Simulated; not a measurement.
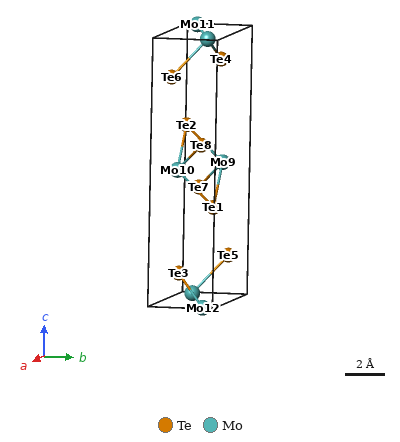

The structure as given in the input (ball-and-stick view of the cell of the calculation, seen slightly off an axis; atoms are numbered from 1 in the order of the input). An atom can appear more than once, as a periodic image.

## Geometry relaxation of MoTe$_{2}$ (part 1 of 3)

System: MoTe$_{2}$ (12 atoms in the cell).
Method: DFT LDA, scalar-relativistic, plane waves, PAW, no spin polarisation.

The structure derives from an entry of the Crystallography Open Database. Figures and captions count atoms from 1; the log counts them from 0 in places.

Input
```yaml
crystal:
  lattice:
    - [6.33, 0.0, 0.0]
    - [0.0, 3.469, 0.0]
    - [-0.9467947088, 0.0, 13.8276237937]
  atoms:
    - { symbol: Te, position: [0.5568, 0.75, 0.3516] }
    - { symbol: Te, position: [0.4432, 0.25, 0.6484] }
    - { symbol: Te, position: [0.5888, 0.25, 0.1045] }
    - { symbol: Te, position: [0.4112, 0.75, 0.8955] }
    - { symbol: Te, position: [0.097, 0.75, 0.1486] }
    - { symbol: Te, position: [0.903, 0.25, 0.8514] }
    - { symbol: Te, position: [0.0563, 0.25, 0.3955] }
    - { symbol: Te, position: [0.9437, 0.75, 0.6045] }
    - { symbol: Mo, position: [0.3181, 0.75, 0.5066] }
    - { symbol: Mo, position: [0.6819, 0.25, 0.4934] }
    - { symbol: Mo, position: [0.1833, 0.25, 0.0074] }
    - { symbol: Mo, position: [0.8167, 0.75, 0.9926] }
basis:
  ecutwfc: 420
kpoints:
  mp_grid: { grid: [6, 10, 4] }
hamiltonian:
  xc: lda
scf:
  occupations: { method: gaussian, width: 0.1 }
output:
  forces: true
  stress: true
  eigenvalues: true
relax:
  adjacent_minimum: "off"
  f_tol: 0.005
  max_steps: 80
  cell: { stress_tol: 0.05 }
```

Machine: 2 threads of Arm Neoverse V2, 24 GiB of memory available, shared host.

Launch command:
```bash
dft run input.yaml --threads 2 --pin off --max-ram 5120MiB --backend cpu --events-out ev --progress --plain --runs-dir out
```

Log
```
Engine: dft, aarch64-unknown-linux-gnu
Pseudopotentials: kind: paw
Pseudopotential: Te, paw, valence charge 16, recommended cutoff 420 eV (normal), Te.paw
Pseudopotential: Mo, paw, valence charge 14, recommended cutoff 420 eV (normal), Mo.paw
Functional definition: SPW92
  exchange = slater_x
  correlation = pw_c
Crystal: 12 atoms, lattice volume = 303.638 Å³
Basis set: ecut = 420 eV, 5919 PW (Γ)
Bands: 111, of which v1, the nominal top of the filled ones, is band 92 counted from 1 (91 counted from 0)
Symmetry: 4 space group operations
Space group: P21/m (ITA 11), of the structure as read, at distance tolerance 6.7e-5 Å
k-points: 84 of 240
Non-local potential: Te, projectors of the file, l = 0: 2, l = 1: 2, l = 2: 2, l = 3: 2
Non-local potential: Mo, projectors of the file, l = 0: 3, l = 1: 2, l = 2: 2, l = 3: 1
PAW form: soft (Blöchl's): semilocal exchange-correlation on the pseudo side does not see the compensation charge
PAW frozen core: Te, regenerated for the run's functional, and the local potential with it (the file was generated under x = pbe(κ = 0.804, μ = 0.2195149727645171), c = pbe(β = 0.06672455060314922))
PAW frozen core: Mo, regenerated for the run's functional, and the local potential with it (the file was generated under x = pbe(κ = 0.804, μ = 0.2195149727645171), c = pbe(β = 0.06672455060314922))
PAW one-centre angular grid: Te, 590 points (default); XC on 64 Gauss nodes
PAW one-centre angular grid: Mo, 590 points (default); XC on 64 Gauss nodes
Initial density: superposition of atomic densities (neutral atoms: chi_scale 0, normalization atom), corrected by the library's trained network
Initial wavefunctions: pseudopotential atomic-orbital guess
Functional: x = slater, c = lda
SCF iter   1: F=—  HF=-73992.196178 eV  |F-HF|=—  |Δ(HF+E_count)|=         —  Δρ=7.97e-3  dr2=2.54e-1  ethr=1.77e-3  ⟨swp⟩=6.6  Hψ=34885  notcnv=0  defer=19
preconditioner: auto → LDOS  [metal: Δε(μ)=0.010 eV  Ē_g=7.243 eV  σ=0.100 eV  W_gap=0.05  n_scr=82 (ndim 8)  ℏωp=18.1 eV  f_vac=0.028  D(μ)=4.14/eV (n_scr^D=16)  β→1.0]
SCF iter   2: F=—  HF=-73992.210672 eV  |F-HF|=—  |Δ(HF+E_count)|=   1.45e-2  Δρ=6.22e-3  dr2=4.03e-1  ethr=1.38e-4  ⟨swp⟩=2.2  Hψ=14743  notcnv=0  defer=910
SCF iter   3: F=—  HF=-73992.169847 eV  |F-HF|=—  |Δ(HF+E_count)|=   4.08e-2  Δρ=1.66e-3  dr2=2.68e-2  ethr=1.38e-4  ⟨swp⟩=2.0  Hψ=11368  notcnv=0  defer=910
SCF iter   4: F=—  HF=-73992.166627 eV  |F-HF|=—  |Δ(HF+E_count)|=   3.22e-3  Δρ=2.53e-4  dr2=2.52e-4  ethr=1.46e-5  ⟨swp⟩=2.0  Hψ=10555  notcnv=0  defer=910
SCF iter   5: F=—  HF=-73992.166540 eV  |F-HF|=—  |Δ(HF+E_count)|=   8.68e-5  Δρ=5.14e-5  dr2=1.33e-5  ethr=1.37e-7  ⟨swp⟩=2.0  Hψ=15805  notcnv=0  defer=910
SCF iter   6: F=—  HF=-73992.166646 eV  |F-HF|=—  |Δ(HF+E_count)|=   1.06e-4  Δρ=1.35e-5  dr2=6.63e-7  ethr=7.24e-9  ⟨swp⟩=2.0  Hψ=16448  notcnv=0  defer=35
SCF iter   7: F=—  HF=-73992.166646 eV  |F-HF|=—  |Δ(HF+E_count)|=   3.05e-8  Δρ=5.24e-6  dr2=1.09e-7  ethr=5.43e-11  ⟨swp⟩=11.1  Hψ=43681  notcnv=0
SCF iter   8: F=-73992.166646 eV  HF=-73992.166646 eV  |F-HF|=8.00e-10  |Δ(HF+E_count)|=   1.33e-8  Δρ=1.50e-6  dr2=4.41e-9  ethr=5.43e-11  ⟨swp⟩=4.0  Hψ=27282  notcnv=0
SCF 1 converged in 8 iterations: F = -73992.166646 eV  dr2 = 4.41e-9
  greatest PAW one-centre occupation: 0.999 electrons in one spin orbital (limit 2), on the Te atom at site 5 (counted from 0), in its partial waves of l = 2
relax step   1: F+E_penalty+E_count = -73992.16664621 eV  Δ(F+E_penalty+E_count) = +0.000e0 eV  max|allowed force component| = 4.027e-1 eV/Å  Δτ_max = 0.0000 Å  P = -3.316 GPa  Ω = 303.638 Å³  (8 SCF iters, dr2 threshold 1.00e-7 eV, accepted)
Crystal: 12 atoms, lattice volume = 268.863 Å³
Basis set: ecut = 420 eV, 5307 PW (Γ)
Initial density: handed on by an earlier stage of this run
Initial wavefunctions: those handed on with the density
iter 1 solved again at ethr=6.23e-4 eV; its pass at ethr=3.10e-3 eV (dr2=1.15e0 eV) is discarded
SCF iter   1: F=—  HF=-73991.781828 eV  |F-HF|=—  |Δ(HF+E_count)|=         —  Δρ=1.13e-2  dr2=1.15e0  ethr=6.23e-4  ⟨swp⟩=1.8  Hψ=41268  notcnv=0
preconditioner: auto → Kerker (q_TF=auto, 2.561 Å⁻¹)  [metal: Δε(μ)=0.013 eV  Ē_g=7.779 eV  σ=0.100 eV  W_gap=0.07  n_scr=80 (ndim 8)  ℏωp=19.2 eV  f_vac=0.004  D(μ)=4.54/eV (n_scr^D=18)]
SCF iter   2: F=—  HF=-73991.694142 eV  |F-HF|=—  |Δ(HF+E_count)|=   8.77e-2  Δρ=6.34e-3  dr2=4.45e-1  ethr=6.23e-4  ⟨swp⟩=1.1  Hψ=9340  notcnv=0
SCF iter   3: F=—  HF=-73991.636971 eV  |F-HF|=—  |Δ(HF+E_count)|=   5.72e-2  Δρ=1.09e-3  dr2=1.40e-2  ethr=2.42e-4  ⟨swp⟩=2.0  Hψ=10389  notcnv=0
SCF iter   4: F=—  HF=-73991.635575 eV  |F-HF|=—  |Δ(HF+E_count)|=   1.40e-3  Δρ=3.98e-4  dr2=7.95e-4  ethr=7.59e-6  ⟨swp⟩=2.0  Hψ=11670  notcnv=0
SCF iter   5: F=—  HF=-73991.635520 eV  |F-HF|=—  |Δ(HF+E_count)|=   5.54e-5  Δρ=1.37e-4  dr2=1.75e-4  ethr=4.32e-7  ⟨swp⟩=2.3  Hψ=13321  notcnv=0
SCF iter   6: F=—  HF=-73991.635488 eV  |F-HF|=—  |Δ(HF+E_count)|=   3.20e-5  Δρ=4.05e-5  dr2=1.40e-5  ethr=9.52e-8  ⟨swp⟩=2.0  Hψ=11969  notcnv=0
SCF iter   7: F=—  HF=-73991.635486 eV  |F-HF|=—  |Δ(HF+E_count)|=   2.25e-6  Δρ=1.40e-5  dr2=1.75e-6  ethr=7.59e-9  ⟨swp⟩=2.0  Hψ=11381  notcnv=0
SCF iter   8: F=-73991.635485 eV  HF=-73991.635485 eV  |F-HF|=8.96e-8  |Δ(HF+E_count)|=   3.64e-7  Δρ=3.79e-6  dr2=1.18e-7  ethr=6.52e-10  ⟨swp⟩=6.7  Hψ=36769  notcnv=0
SCF 2 converged in 8 iterations: F = -73991.635485 eV  dr2 = 1.18e-7
  greatest PAW one-centre occupation: 1.000 electrons in one spin orbital (limit 2), on the Te atom at site 1 (counted from 0), in its partial waves of l = 2
relax step   2: F+E_penalty+E_count = -73991.63548518 eV  Δ(F+E_penalty+E_count) = +5.312e-1 eV  max|allowed force component| = 1.314e0 eV/Å  Δτ_max = 0.0809 Å  P = +9.391 GPa  Ω = 268.863 Å³  energy of the carried Pulay correction = +8.031e-3 eV  (8 SCF iters, dr2 threshold 1.20e-6 eV, rejected (line search))
Crystal: 12 atoms, lattice volume = 293.646 Å³
Basis set: ecut = 420 eV, 5761 PW (Γ)
iter 1 solved again at ethr=4.44e-4 eV; its pass at ethr=3.10e-3 eV (dr2=8.16e-1 eV) is discarded
SCF iter   1: F=—  HF=-73992.383317 eV  |F-HF|=—  |Δ(HF+E_count)|=         —  Δρ=9.01e-3  dr2=8.17e-1  ethr=4.44e-4  ⟨swp⟩=1.5  Hψ=40974  notcnv=0
preconditioner: auto → LDOS  [metal: Δε(μ)=0.006 eV  Ē_g=7.399 eV  σ=0.100 eV  W_gap=0.04  n_scr=82 (ndim 8)  ℏωp=18.4 eV  f_vac=0.024  D(μ)=3.88/eV (n_scr^D=16)  β→1.0]
SCF iter   2: F=—  HF=-73992.468523 eV  |F-HF|=—  |Δ(HF+E_count)|=   8.52e-2  Δρ=1.14e-2  dr2=1.61e0  ethr=4.44e-4  ⟨swp⟩=3.3  Hψ=19651  notcnv=0
SCF iter   3: F=—  HF=-73992.289157 eV  |F-HF|=—  |Δ(HF+E_count)|=   1.79e-1  Δρ=2.02e-3  dr2=4.10e-2  ethr=4.44e-4  ⟨swp⟩=2.2  Hψ=11566  notcnv=0  defer=703
SCF iter   4: F=—  HF=-73992.285364 eV  |F-HF|=—  |Δ(HF+E_count)|=   3.79e-3  Δρ=3.68e-4  dr2=9.62e-4  ethr=2.23e-5  ⟨swp⟩=2.0  Hψ=10813  notcnv=0  defer=703
SCF iter   5: F=—  HF=-73992.285211 eV  |F-HF|=—  |Δ(HF+E_count)|=   1.53e-4  Δρ=8.77e-5  dr2=3.00e-5  ethr=5.23e-7  ⟨swp⟩=2.0  Hψ=15242  notcnv=0  defer=703
SCF iter   6: F=—  HF=-73992.285207 eV  |F-HF|=—  |Δ(HF+E_count)|=   4.26e-6  Δρ=2.55e-5  dr2=3.52e-6  ethr=1.63e-8  ⟨swp⟩=2.0  Hψ=15828  notcnv=0  defer=703
SCF iter   7: F=—  HF=-73992.285302 eV  |F-HF|=—  |Δ(HF+E_count)|=   9.51e-5  Δρ=9.93e-6  dr2=4.81e-7  ethr=1.91e-9  ⟨swp⟩=2.0  Hψ=15125  notcnv=0  defer=703
SCF iter   8: F=—  HF=-73992.285302 eV  |F-HF|=—  |Δ(HF+E_count)|=   5.93e-8  Δρ=2.68e-6  dr2=1.47e-8  ethr=2.61e-10  ⟨swp⟩=2.2  Hψ=12930  notcnv=0  defer=703
SCF iter   9: F=—  HF=-73992.285302 eV  |F-HF|=—  |Δ(HF+E_count)|=   1.88e-9  Δρ=6.50e-7  dr2=8.42e-10  ethr=7.99e-12  ⟨swp⟩=2.0  Hψ=11142  notcnv=0  defer=703
SCF iter  10: F=-73992.285302 eV  HF=-73992.285302 eV  |F-HF|=4.37e-11  |Δ(HF+E_count)|=  1.60e-10  Δρ=1.61e-7  dr2=7.73e-11  ethr=1.00e-12  ⟨swp⟩=11.3  Hψ=44636  notcnv=0
SCF 3 converged in 10 iterations: F = -73992.285302 eV  dr2 = 7.73e-11
relax step   3: F+E_penalty+E_count = -73992.28530189 eV  Δ(F+E_penalty+E_count) = -1.187e-1 eV  max|allowed force component| = 5.904e-2 eV/Å  Δτ_max = 0.0285 Å  P = -0.618 GPa  Ω = 293.646 Å³  energy of the carried Pulay correction = +2.212e-3 eV  (10 SCF iters, accepted)
Crystal: 12 atoms, lattice volume = 287.561 Å³
Basis set: ecut = 420 eV, 5623 PW (Γ)
iter 1 solved again at ethr=5.70e-6 eV; its pass at ethr=3.10e-3 eV (dr2=1.05e-2 eV) is discarded
SCF iter   1: F=—  HF=-73992.296816 eV  |F-HF|=—  |Δ(HF+E_count)|=         —  Δρ=1.84e-3  dr2=1.05e-2  ethr=5.70e-6  ⟨swp⟩=1.5  Hψ=48882  notcnv=0
preconditioner: auto → LDOS  [metal: Δε(μ)=0.007 eV  Ē_g=7.426 eV  σ=0.100 eV  W_gap=0.04  n_scr=82 (ndim 8)  ℏωp=18.6 eV  f_vac=0.011  D(μ)=4.30/eV (n_scr^D=16)  β→1.0]
SCF iter   2: F=—  HF=-73992.296924 eV  |F-HF|=—  |Δ(HF+E_count)|=   1.08e-4  Δρ=1.32e-3  dr2=1.13e-2  ethr=5.70e-6  ⟨swp⟩=2.0  Hψ=16742  notcnv=0
SCF iter   3: F=—  HF=-73992.294120 eV  |F-HF|=—  |Δ(HF+E_count)|=   2.80e-3  Δρ=2.35e-4  dr2=4.70e-4  ethr=5.70e-6  ⟨swp⟩=2.0  Hψ=16725  notcnv=0
SCF iter   4: F=—  HF=-73992.294137 eV  |F-HF|=—  |Δ(HF+E_count)|=   1.70e-5  Δρ=7.12e-5  dr2=2.08e-5  ethr=2.55e-7  ⟨swp⟩=2.1  Hψ=11894  notcnv=0
SCF iter   5: F=-73992.294132 eV  HF=-73992.294133 eV  |F-HF|=7.17e-7  |Δ(HF+E_count)|=   4.22e-6  Δρ=1.53e-5  dr2=1.00e-6  ethr=6.52e-10  ⟨swp⟩=5.9  Hψ=45627  notcnv=0
SCF 4 converged in 5 iterations: F = -73992.294132 eV  dr2 = 1.00e-6
relax step   4: F+E_penalty+E_count = -73992.29413215 eV  Δ(F+E_penalty+E_count) = -8.830e-3 eV  max|allowed force component| = 8.710e-2 eV/Å  Δτ_max = 0.0343 Å  P = +0.175 GPa  Ω = 287.561 Å³  energy of the carried Pulay correction = +3.595e-3 eV  (5 SCF iters, dr2 threshold 1.20e-6 eV, accepted)
Crystal: 12 atoms, lattice volume = 288.451 Å³
Basis set: ecut = 420 eV, 5615 PW (Γ)
iter 1 solved again at ethr=1.29e-6 eV; its pass at ethr=3.10e-3 eV (dr2=2.38e-3 eV) is discarded
SCF iter   1: F=—  HF=-73992.296901 eV  |F-HF|=—  |Δ(HF+E_count)|=         —  Δρ=9.58e-4  dr2=2.44e-3  ethr=1.29e-6  ⟨swp⟩=2.0  Hψ=45986  notcnv=0
preconditioner: auto → LDOS  [metal: Δε(μ)=0.008 eV  Ē_g=7.415 eV  σ=0.100 eV  W_gap=0.04  n_scr=80 (ndim 8)  ℏωp=18.6 eV  f_vac=0.014  D(μ)=4.36/eV (n_scr^D=16)  β→1.0]
SCF iter   2: F=—  HF=-73992.296383 eV  |F-HF|=—  |Δ(HF+E_count)|=   5.18e-4  Δρ=4.03e-4  dr2=5.83e-4  ethr=1.29e-6  ⟨swp⟩=2.5  Hψ=16576  notcnv=0
SCF iter   3: F=—  HF=-73992.296175 eV  |F-HF|=—  |Δ(HF+E_count)|=   2.08e-4  Δρ=1.22e-4  dr2=6.01e-5  ethr=3.17e-7  ⟨swp⟩=2.0  Hψ=15432  notcnv=0
SCF iter   4: F=—  HF=-73992.296252 eV  |F-HF|=—  |Δ(HF+E_count)|=   7.71e-5  Δρ=2.32e-5  dr2=2.04e-6  ethr=3.27e-8  ⟨swp⟩=2.1  Hψ=14243  notcnv=0
SCF iter   5: F=-73992.296252 eV  HF=-73992.296252 eV  |F-HF|=2.40e-7  |Δ(HF+E_count)|=   5.48e-7  Δρ=7.02e-6  dr2=2.92e-7  ethr=2.58e-10  ⟨swp⟩=7.8  Hψ=39500  notcnv=0
SCF 5 converged in 5 iterations: F = -73992.296252 eV  dr2 = 2.92e-7
  greatest PAW one-centre occupation: 0.999 electrons in one spin orbital (limit 2), on the Te atom at site 1 (counted from 0), in its partial waves of l = 2
relax step   5: F+E_penalty+E_count = -73992.29625158 eV  Δ(F+E_penalty+E_count) = -2.119e-3 eV  max|allowed force component| = 1.085e-1 eV/Å  Δτ_max = 0.0191 Å  P = -0.090 GPa  Ω = 288.451 Å³  energy of the carried Pulay correction = +3.391e-3 eV  (5 SCF iters, dr2 threshold 4.74e-7 eV, accepted)
Crystal: 12 atoms, lattice volume = 288.511 Å³
Basis set: ecut = 420 eV, 5627 PW (Γ)
iter 1 solved again at ethr=8.88e-7 eV; its pass at ethr=3.10e-3 eV (dr2=1.63e-3 eV) is discarded
SCF iter   1: F=—  HF=-73992.298864 eV  |F-HF|=—  |Δ(HF+E_count)|=         —  Δρ=8.89e-4  dr2=1.58e-3  ethr=8.88e-7  ⟨swp⟩=3.0  Hψ=40681  notcnv=0
preconditioner: auto → LDOS  [metal: Δε(μ)=0.014 eV  Ē_g=7.424 eV  σ=0.100 eV  W_gap=0.08  n_scr=82 (ndim 8)  ℏωp=18.5 eV  f_vac=0.014  D(μ)=4.27/eV (n_scr^D=16)  β→1.0]
SCF iter   2: F=—  HF=-73992.298607 eV  |F-HF|=—  |Δ(HF+E_count)|=   2.57e-4  Δρ=3.85e-4  dr2=5.79e-4  ethr=8.61e-7  ⟨swp⟩=2.0  Hψ=16730  notcnv=0
SCF iter   3: F=—  HF=-73992.298543 eV  |F-HF|=—  |Δ(HF+E_count)|=   6.47e-5  Δρ=1.13e-4  dr2=7.33e-5  ethr=3.15e-7  ⟨swp⟩=2.0  Hψ=16727  notcnv=0
SCF iter   4: F=—  HF=-73992.298529 eV  |F-HF|=—  |Δ(HF+E_count)|=   1.33e-5  Δρ=2.60e-5  dr2=1.90e-6  ethr=3.98e-8  ⟨swp⟩=2.8  Hψ=16007  notcnv=0
SCF iter   5: F=-73992.298528 eV  HF=-73992.298528 eV  |F-HF|=4.03e-8  |Δ(HF+E_count)|=   7.27e-7  Δρ=4.64e-6  dr2=6.57e-8  ethr=4.00e-10  ⟨swp⟩=7.7  Hψ=39139  notcnv=0
SCF 6 converged in 5 iterations: F = -73992.298528 eV  dr2 = 6.57e-8
```

Run time: the LDA cell relaxation behind this (12 atoms in its input) took 12 min of wall time on 2 threads of Arm Neoverse V2. The machine was shared with other jobs. The program was a development build.
